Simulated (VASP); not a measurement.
# Zone-centre vibrations of SnSe₂

SnSe₂, trigonal, space group P3̄m1 (No. 164), with a = 3.807 Å and c = 5.885 Å. Zone-centre modes computed with LDA in VASP (12 × 12 × 8 k-points), at the computed lattice constants. Each line is drawn with a width of 8 cm⁻¹, chosen for the plot; the lines are those of transverse modes, and the longitudinal ones of polar modes lie higher.

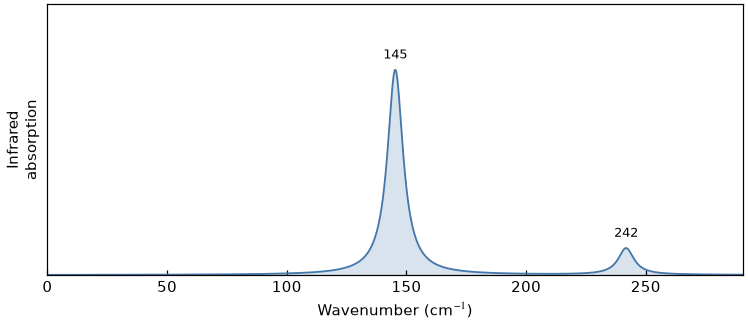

The primitive cell has three atoms, so there are 6 optical modes at the zone centre; they fall on four frequencies. In the infrared spectrum the mode at 145.3 cm⁻¹ stands out.

```
frequency (cm⁻¹)  modes  infrared (strongest = 100)
           127.9      2                           0
           145.3      2                         100
           180.9      1                           0
           241.8      1                          13
```

Measured cost: 36 min on 4 MPI ranks of AMD EPYC 7R13 (Zen 3), shared host (VASP, DFPT phonons and dielectric response, LDA, SnSe2, 3 atoms, k-mesh 12×12×8, cutoff 500 eV).
